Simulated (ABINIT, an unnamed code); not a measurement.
# MgO (Periclase): one start, several treatments of the self-energy

How much does the gap of MgO (Periclase) depend on the approximation to the self-energy?

Calculated with ABINIT 10.8.3; PBE and many-body steps on it, plane waves.

The database entry behind the starting cell differs from later determinations by our own check (about 0.1 % long), so it need not match the best structure at ambient conditions.

### 1. The structure

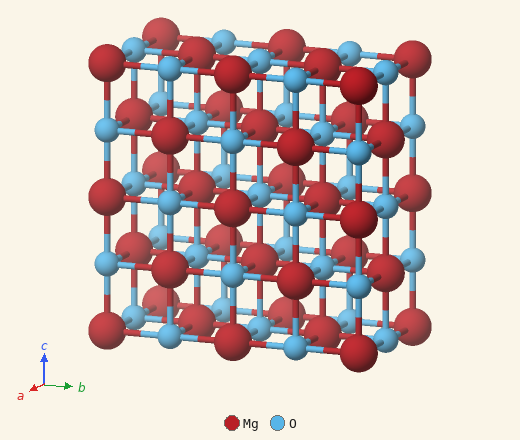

The cell as given, slightly off an axis (magnesium red, oxygen blue). 1×2×2 cells are drawn. This picture shows the conventional cell, with its axes. Some periodic images of atoms are drawn too.

The cell and positions come from the Crystallography Open Database and are kept as given unless a step says otherwise.

### 2. Empty states on the mesh, 8×8×8 mesh, 356 bands

This step: ABINIT 10.8.3; DFT, PBE, plane waves, norm-conserving pseudopotentials.

The sums over transitions need many empty states on a uniform mesh; this step solves for them.

File run.abi:

```
acell 3*1.0 Angstrom
rprim 
  -0.000000000000 2.108500000000 2.108500000000
  2.108500000000 0.000000000000 2.108500000000
  2.108500000000 2.108500000000 0.000000000000
ntypat 2
znucl 12 8
natom 2
typat 1 2
xred 
  0.000000000000 0.000000000000 0.000000000000
  0.500000000000 0.500000000000 0.500000000000
pp_dirpath "pseudos"
pseudos "Mg.upf, O.upf"
ecut 38
ngkpt 8 8 8
nshiftk 1
shiftk 0 0 0
kptopt 1
chksymbreak 0
irdden 1
istwfk *1
nband 356
prtvol 0
optdriver 6
gwr_task "HDIAGO"
paral_kgb 0
occopt 1
indata_prefix "in"
outdata_prefix "out"
tmpdata_prefix "tmp"
```

Command:

```console
$ OMP_NUM_THREADS=1 mpirun -n 8 abinit run.abi > log
```

Output:

```text
.Version 10.8.3 of ABINIT. v10.8.2 released Aug 2026.

 Symmetries : space group Fm -3 m (#225); Bravais cF (face-center cubic)
[... echo of the input left out ...]
== DATASET  1 ==================================================================
-   mpi_nproc: 8, omp_nthreads: 1 (-1 if OMP is not activated)

--- !DatasetInfo
iteration_state: {dtset: 1, }
dimensions: {natom: 2, nkpt: 29, mband: 356, nsppol: 1, nspinor: 1, nspden: 1, mpw: 1428, }
cutoff_energies: {ecut:  38.0, pawecutdg:  -1.0, }
[...]
Direct band gap semiconductor
 Fundamental gap:     4.733 (eV)
   VBM:     4.693 (eV) at k: [ 0.0000E+00,  0.0000E+00,  0.0000E+00]
   CBM:     9.426 (eV) at k: [ 0.0000E+00,  0.0000E+00,  0.0000E+00]
 Direct gap:         4.733 (eV) at k: [ 0.0000E+00,  0.0000E+00,  0.0000E+00]

== END DATASET(S) ==============================================================
================================================================================

 -outvars: echo values of variables after computation  --------
           etotal      0.0000000000E+00
            nband         356
             nkpt          29
          spgroup         225
 [... the other variables as echoed above ...]

 Calculation completed.
```

Elapsed: 11 s, on 8 MPI ranks of Arm Neoverse V2, shared host; peak memory 1.6 GiB.

This step gave:

* gap: 4.733 eV
* k of the valence top: 0, 0, 0
* k of the conduction bottom: 0, 0, 0
* least direct gap: 4.733 eV
* k points computed: 29
* lowest point of the top converged band, above the valence top: 383.9659 eV

On this mesh the gap is 4.733 eV.

The density comes from a self-consistent run that is not shown.

### 3. Screening, 8×8×8 mesh, 146 bands, screening to 283 eV

The RPA dielectric matrix is built and inverted for each q.

This step: RPA screening on PBE, plane waves, norm-conserving pseudopotentials.

run.abi, as its differences from that of step 2:

```diff
@@ -20,10 +20,11 @@
 chksymbreak 0
-irdden 1
 istwfk *1
-nband 356
-prtvol 0
-optdriver 6
-gwr_task "HDIAGO"
-paral_kgb 0
 occopt 1
+irdwfk 1
+optdriver 3
+nband 146
+ecuteps 10.4
+inclvkb 2
+awtr 1
+symchi 1
 indata_prefix "in"
```

Output:

```text
.Version 10.8.3 of ABINIT. v10.8.2 released Aug 2026.

 Symmetries : space group Fm -3 m (#225); Bravais cF (face-center cubic)
[... echo of the input left out ...]
== DATASET  1 ==================================================================
-   mpi_nproc: 8, omp_nthreads: 1 (-1 if OMP is not activated)

--- !DatasetInfo
iteration_state: {dtset: 1, }
dimensions: {natom: 2, nkpt: 29, mband: 146, nsppol: 1, nspinor: 1, nspden: 1, mpw: 1428, }
cutoff_energies: {ecut:  38.0, pawecutdg:  -1.0, }
electrons: {nelect:   1.60000000E+01, charge:   0.00000000E+00, occopt:   1.00000000E+00, tsmear:   1.00000000E-02, }

 SCREENING: Calculation of the susceptibility and dielectric matrices

 Based on a program developped by R.W. Godby, V. Olevano, G. Onida, and L. Reining.
 Incorporated in ABINIT by V. Olevano, G.-M. Rignanese, and M. Torrent.
.Using double precision arithmetic ; gwpc =  8

[... cell and pseudopotentials left out ...]
--------------------------------------------------------------------------------

 ==== K-mesh for the wavefunctions ====
 Number of points in the irreducible wedge :    29
[... list of points left out ...]
 Together with 48 symmetry operations and time-reversal symmetry
 yields   512 points in the full Brillouin Zone.

 ==== Q-mesh for the screening function ====
 Number of points in the irreducible wedge :    29
[... list of points left out ...]
 Together with 48 symmetry operations and time-reversal symmetry
 yields   512 points in the full Brillouin Zone.

 setmesh: FFT mesh size selected  =    24x   24x   24
          total number of points  =        13824

 vcoul_init : cutoff-mode = AUXILIARY_FUNCTION
 q-points for optical limit:   1
     1)      0.000010    0.000020    0.000030

- screening: taking advantage of time-reversal symmetry
- Maximum band index for partially occupied states nbvw = 8
- Remaining bands to be divided among processors   nbcw = 138
- Number of bands treated by each node ~17

 Number of electrons calculated from density =   16.0000; Expected =   16.0000
 average of density, n =  0.126466
 r_s =    1.2359
 omega_plasma =   34.3038 [eV]

 calculating chi0 at frequencies [eV] :
  1    0.000000E+00    0.000000E+00
  2    0.000000E+00    3.430377E+01

--------------------------------------------------------------------------------
  q-point number  1        q = ( 0.000000, 0.000000, 0.000000) [r.l.u.]
--------------------------------------------------------------------------------
[... chi0 elements left out ...]
 For q-point:  0.000010 0.000020 0.000030
  dielectric constant =   3.0222
  dielectric constant without local fields =   3.2442

  Average fulfillment of the sum rule on Im[epsilon] for q-point    1 :     83.43  [%]
[... wings left out ...]
  q-point number  2        q = ( 0.125000, 0.000000, 0.000000) [r.l.u.]
--------------------------------------------------------------------------------
[... chi0 elements left out ...]
  Average fulfillment of the sum rule on Im[epsilon] for q-point    2 :     95.97  [%]

 [... 27 further q-points ...]
```

Elapsed: 3.7 min, on 8 MPI ranks; peak memory 2.5 GiB; 29 min of CPU time.

This step gave:

```yaml
eps_infinity_with_local_fields_on_this_mesh_along_the_program_s_q_direction: 3.022
the_same_without_local_fields: 3.244
plasma_frequency: 34.30 eV
plane_waves_in_the_screening_matrix: 181
```

Local fields lower ε∞ by 7 %.

### 4. G0W0, Godby-Needs plasmon pole

The self-energy is evaluated for the states that the input lists, and the levels follow from it, in one-shot runs by the linearised quasiparticle equation.

This step: G0W0 on PBE, plane waves, norm-conserving pseudopotentials.

run.abi, as its differences from that of step 3:

```diff
@@ -23,8 +23,15 @@
 irdwfk 1
-optdriver 3
+optdriver 4
 nband 146
+gwcalctyp 0
+ecutsigx 38
+symsigma 1
+nkptgw 1
+kptgw 
+  0.0000000000 0.0000000000 0.0000000000
+bdgw 
+  6 12
 ecuteps 10.4
-inclvkb 2
-awtr 1
-symchi 1
+irdscr 1
+ppmodel 1
 indata_prefix "in"
```

Output:

```text
.Version 10.8.3 of ABINIT. v10.8.2 released Aug 2026.

 Symmetries : space group Fm -3 m (#225); Bravais cF (face-center cubic)
[... echo of the input left out ...]
== DATASET  1 ==================================================================
-   mpi_nproc: 8, omp_nthreads: 1 (-1 if OMP is not activated)

--- !DatasetInfo
iteration_state: {dtset: 1, }
dimensions: {natom: 2, nkpt: 29, mband: 146, nsppol: 1, nspinor: 1, nspden: 1, mpw: 1428, }
cutoff_energies: {ecut:  38.0, pawecutdg:  -1.0, }
electrons: {nelect:   1.60000000E+01, charge:   0.00000000E+00, occopt:   1.00000000E+00, tsmear:   1.00000000E-02, }

 SIGMA: Calculation of the GW corrections

 Based on a program developped by R.W. Godby, V. Olevano, G. Onida, and L. Reining.
 Incorporated in ABINIT by V. Olevano, G.-M. Rignanese, and M. Torrent.
.Using double precision arithmetic ; gwpc =  8

[... cell and pseudopotentials left out ...]
--------------------------------------------------------------------------------

 ==== K-mesh for the wavefunctions ====
 Number of points in the irreducible wedge :    29
[... list of points left out ...]
 Together with 48 symmetry operations and time-reversal symmetry
 yields   512 points in the full Brillouin Zone.

 ==== Q-mesh for screening function ====
 Number of points in the irreducible wedge :    29
[... list of points left out ...]
 Together with 48 symmetry operations and time-reversal symmetry
 yields   512 points in the full Brillouin Zone.

 vcoul_init : cutoff-mode = AUXILIARY_FUNCTION
 q-points for optical limit:   1
     1)      0.000010    0.000020    0.000030
 setmesh: FFT mesh size selected  =    32x   32x   32
          total number of points  =        32768

 Number of electrons calculated from density =   16.0000; Expected =   16.0000
 average of density, n =  0.126466
 r_s =    1.2359
 omega_plasma =   34.3038 [eV]

 === KS Band Gaps ===
  >>>> For spin  1
   Minimum direct gap =   4.7331 [eV], located at k-point      :   0.0000  0.0000  0.0000
   Fundamental gap    =   4.7331 [eV], Top of valence bands at :   0.0000  0.0000  0.0000
                                       Bottom of conduction at :   0.0000  0.0000  0.0000
 SIGMA fundamental parameters:
 PLASMON POLE MODEL  1
 number of plane-waves for SigmaX                 1411
 number of plane-waves for SigmaC and W            181
 number of plane-waves for wavefunctions          1411
 number of bands                                   146
 number of independent spin polarizations            1
 number of spinorial components                      1
 number of k-points in IBZ                          29
 number of q-points in IBZ                          29
 number of symmetry operations                      48
 number of k-points in BZ                          512
 number of q-points in BZ                          512
 number of frequencies for dSigma/dE                 9
 frequency step for dSigma/dE [eV]                0.25
 number of omega for Sigma on real axis              0
 max omega for Sigma on real axis  [eV]           0.00
 zcut for avoiding poles [eV]                     0.10

 EPSILON^-1 parameters (SCR file):
 dimension of the eps^-1 matrix on file            181
 dimension of the eps^-1 matrix used               181
 number of plane-waves for wavefunctions          1411
 number of bands                                   146
 number of q-points in IBZ                          29
 number of frequencies                               2
 number of real frequencies                          1
 number of imag frequencies                          1

 matrix elements of self-energy operator (all in [eV])

 Perturbative Calculation

--- !SelfEnergy_ee
iteration_state: {dtset: 1, }
kpoint     : [   0.000,    0.000,    0.000, ]
spin       : 1
KS_gap     :    4.733
QP_gap     :    7.046
Delta_QP_KS:    2.313
data: !SigmaeeData |
     Band     E0 <VxcDFT>   SigX SigC(E0)      Z dSigC/dE  Sig(E)    E-E0       E
        6   4.693 -20.107 -25.563   3.620   0.806  -0.241 -21.587  -1.480   3.214
        7   4.693 -20.107 -25.563   3.620   0.806  -0.241 -21.587  -1.480   3.214
        8   4.693 -20.107 -25.563   3.620   0.806  -0.241 -21.587  -1.480   3.214
        9   9.426 -13.453  -8.932  -3.546   0.854  -0.171 -12.620   0.833  10.260
       10  20.632  -9.568  -3.684  -4.665   0.862  -0.160  -8.518   1.051  21.683
       11  20.632  -9.568  -3.684  -4.665   0.862  -0.160  -8.518   1.051  21.683
       12  20.632  -9.568  -3.684  -4.665   0.862  -0.160  -8.518   1.051  21.683

== END DATASET(S) ==============================================================
================================================================================

 -outvars: echo values of variables after computation  --------
           etotal      0.0000000000E+00
            nband         146
             nkpt          29
          spgroup         225
 [... the other variables as echoed above ...]

 Calculation completed.
```

Elapsed: 7.3 s, on 8 MPI ranks; peak memory 2 GiB.

Numbers from this step:

| Quantity | Value |
| --- | --- |
| G0W0 gap on the points computed | 7.046 eV |
| starting gap on the mesh | 4.733 eV |
| k of the valence top | 0, 0, 0 |
| k of the conduction bottom | 0, 0, 0 |
| Z at the valence top | 0.806 |
| Z at the conduction bottom | 0.854 |
| least direct G0W0 gap on the computed points | 7.046 eV |

The gap on the mesh goes from 4.73 eV to 7.05 eV, a correction of +2.31 eV.

### 5. G0W0, Hybertsen-Louie plasmon pole

run.abi, as its differences from that of step 4:

```diff
@@ -35,3 +35,3 @@
 irdscr 1
-ppmodel 1
+ppmodel 2
 indata_prefix "in"
```

Output:

```text
.Version 10.8.3 of ABINIT. v10.8.2 released Aug 2026.

 Symmetries : space group Fm -3 m (#225); Bravais cF (face-center cubic)
[... echo of the input left out ...]
== DATASET  1 ==================================================================
-   mpi_nproc: 8, omp_nthreads: 1 (-1 if OMP is not activated)

--- !DatasetInfo
iteration_state: {dtset: 1, }
dimensions: {natom: 2, nkpt: 29, mband: 146, nsppol: 1, nspinor: 1, nspden: 1, mpw: 1428, }
cutoff_energies: {ecut:  38.0, pawecutdg:  -1.0, }
electrons: {nelect:   1.60000000E+01, charge:   0.00000000E+00, occopt:   1.00000000E+00, tsmear:   1.00000000E-02, }

 SIGMA: Calculation of the GW corrections

 Based on a program developped by R.W. Godby, V. Olevano, G. Onida, and L. Reining.
 Incorporated in ABINIT by V. Olevano, G.-M. Rignanese, and M. Torrent.
.Using double precision arithmetic ; gwpc =  8

[... cell and pseudopotentials left out ...]
--------------------------------------------------------------------------------

 ==== K-mesh for the wavefunctions ====
 Number of points in the irreducible wedge :    29
[... list of points left out ...]
 Together with 48 symmetry operations and time-reversal symmetry
 yields   512 points in the full Brillouin Zone.

 ==== Q-mesh for screening function ====
 Number of points in the irreducible wedge :    29
[... list of points left out ...]
 Together with 48 symmetry operations and time-reversal symmetry
 yields   512 points in the full Brillouin Zone.

 vcoul_init : cutoff-mode = AUXILIARY_FUNCTION
 q-points for optical limit:   1
     1)      0.000010    0.000020    0.000030
 setmesh: FFT mesh size selected  =    32x   32x   32
          total number of points  =        32768

 Number of electrons calculated from density =   16.0000; Expected =   16.0000
[...]
number of q-points in BZ                          512
 number of frequencies for dSigma/dE                 9
 frequency step for dSigma/dE [eV]                0.25
 number of omega for Sigma on real axis              0
 max omega for Sigma on real axis  [eV]           0.00
 zcut for avoiding poles [eV]                     0.10

 EPSILON^-1 parameters (SCR file):
 dimension of the eps^-1 matrix on file            181
 dimension of the eps^-1 matrix used               181
 number of plane-waves for wavefunctions          1411
 number of bands                                   146
 number of q-points in IBZ                          29
 number of frequencies                               2
 number of real frequencies                          1
 number of imag frequencies                          1

 matrix elements of self-energy operator (all in [eV])

 Perturbative Calculation

--- !SelfEnergy_ee
iteration_state: {dtset: 1, }
kpoint     : [   0.000,    0.000,    0.000, ]
spin       : 1
KS_gap     :    4.733
QP_gap     :    7.451
Delta_QP_KS:    2.718
data: !SigmaeeData |
     Band     E0 <VxcDFT>   SigX SigC(E0)      Z dSigC/dE  Sig(E)    E-E0       E
        6   4.693 -20.107 -25.563   2.799   0.884  -0.131 -22.456  -2.349   2.345
        7   4.693 -20.107 -25.563   2.799   0.884  -0.131 -22.456  -2.349   2.345
        8   4.693 -20.107 -25.563   2.799   0.884  -0.131 -22.456  -2.349   2.345
        9   9.426 -13.453  -8.932  -4.110   0.899  -0.112 -13.083   0.370   9.796
       10  20.632  -9.568  -3.684  -5.081   0.904  -0.106  -8.842   0.727  21.359
       11  20.632  -9.568  -3.684  -5.081   0.904  -0.106  -8.842   0.727  21.359
       12  20.632  -9.568  -3.684  -5.081   0.904  -0.106  -8.842   0.727  21.359

== END DATASET(S) ==============================================================
================================================================================

 -outvars: echo values of variables after computation  --------
           etotal      0.0000000000E+00
            nband         146
             nkpt          29
          spgroup         225
 [... the other variables as echoed above ...]

 Calculation completed.
```

Elapsed: 7.1 s, on 8 MPI ranks; peak memory 2 GiB; 56 s of CPU time.

This step gave:

```
G0W0 gap on the points computed              : 7.451 eV
starting gap on the mesh                     : 4.733 eV
k of the valence top                         : 0, 0, 0
k of the conduction bottom                   : 0, 0, 0
Z at the valence top                         : 0.884
Z at the conduction bottom                   : 0.899
least direct G0W0 gap on the computed points : 7.451 eV
```

Against G0W0 in ABINIT (8×8×8 mesh, 146 bands, screening to 283 eV, Godby-Needs plasmon pole), the gap moves by +0.405 eV.

### 6. G0W0, Engel-Farid plasmon pole

run.abi, as its differences from that of step 5:

```diff
@@ -35,3 +35,3 @@
 irdscr 1
-ppmodel 2
+ppmodel 4
 indata_prefix "in"
```

Output:

```text
.Version 10.8.3 of ABINIT. v10.8.2 released Aug 2026.

 Symmetries : space group Fm -3 m (#225); Bravais cF (face-center cubic)
[... echo of the input left out ...]
== DATASET  1 ==================================================================
-   mpi_nproc: 8, omp_nthreads: 1 (-1 if OMP is not activated)

--- !DatasetInfo
iteration_state: {dtset: 1, }
dimensions: {natom: 2, nkpt: 29, mband: 146, nsppol: 1, nspinor: 1, nspden: 1, mpw: 1428, }
cutoff_energies: {ecut:  38.0, pawecutdg:  -1.0, }
[...]
10  20.632  -9.568  -3.684  -4.811   0.875  -0.142  -8.629   0.939  21.571
       11  20.632  -9.568  -3.684  -4.811   0.875  -0.142  -8.629   0.939  21.571
       12  20.632  -9.568  -3.684  -4.811   0.875  -0.142  -8.629   0.939  21.571

== END DATASET(S) ==============================================================
================================================================================

 -outvars: echo values of variables after computation  --------
           etotal      0.0000000000E+00
            nband         146
             nkpt          29
          spgroup         225
 [... the other variables as echoed above ...]

 Calculation completed.
```

It took 4.6 s on 8 MPI ranks; peak memory 1.3 GiB; 36 s of CPU time.

Numbers from this step:

- G0W0 gap on the points computed: 7.18 eV
- starting gap on the mesh: 4.733 eV
- k of the valence top: 0, 0, 0
- k of the conduction bottom: 0, 0, 0
- least direct G0W0 gap on the computed points: 7.18 eV

Against G0W0 in ABINIT (8×8×8 mesh, 146 bands, screening to 283 eV, Godby-Needs plasmon pole), the gap moves by +0.134 eV.

### 7. The runs together

Times are wall times on 8 MPI ranks of Arm Neoverse V2, shared host, good to a factor of about two. A run's time includes the screening step that it read.

| run | mesh | bands | screening cutoff (eV) | DFT gap (eV) | gap on the mesh (eV) | direct (eV) | ε∞ used | time |
| --- | --- | --- | --- | --- | --- | --- | --- | --- |
| G0W0, Godby-Needs plasmon pole | 8×8×8 | 146 | 283 | 4.733 | 7.046 | 7.046 | 3.02 | 3.8 min |
| G0W0, Hybertsen-Louie plasmon pole | 8×8×8 | 146 | 283 | 4.733 | 7.451 | 7.451 | 3.02 | 3.8 min |
| G0W0, Engel-Farid plasmon pole | 8×8×8 | 146 | 283 | 4.733 | 7.180 | 7.180 | 3.02 | 3.8 min |

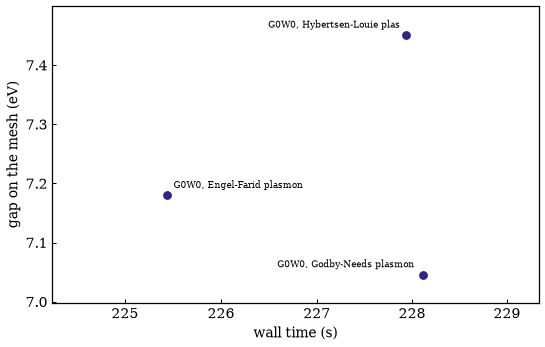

Result against wall time.

### 8. Results

| Item | Value |
| --- | --- |
| G0W0, Godby-Needs plasmon pole | 7.046 eV |
| G0W0, Hybertsen-Louie plasmon pole | 7.451 eV |
| G0W0, Engel-Farid plasmon pole | 7.180 eV |
| known limits | not at the basis limit |

**Reading.** G0W0, Hybertsen-Louie plasmon pole: +0.405 eV against G0W0, Godby-Needs plasmon pole. G0W0, Engel-Farid plasmon pole: +0.134 eV against G0W0, Godby-Needs plasmon pole. Bands and cutoff are finite, so the gap is not at the basis limit. The miss can reach some tenths of an eV and take either sign; the mesh is an error of its own. In the G0W0 runs levels were corrected at 1 k point alone, so a gap called «on the mesh» is the least over those, and an edge elsewhere would be missed.

[Paths, hosts, dates, memory and timing lines, banners, echoed tables and standing remarks are left out of the program output.]

[Logs are printed without paths, hosts, clocks, repeated set-up lines and the standing remarks that a program may print on its own settings, such as how far it seeks lower states.]

[Runs of the session that timed out or met a known fault of the program may be left out.]

[Hosts, paths, dates, database ids (printed as entryN), source tags and the programs' standing remarks are cut or masked in the printed files.]

[G0W0 gaps are taken among the corrected bands and points alone; a level outside them can change the order at an edge.]

[Where the unnamed code stands beside ABINIT at settings called matched, ABINIT's density can come from a denser mesh and the files from another edition; pairs whose starting gaps differed by over 0.03 eV were left out, so agreement reads better than it is.]
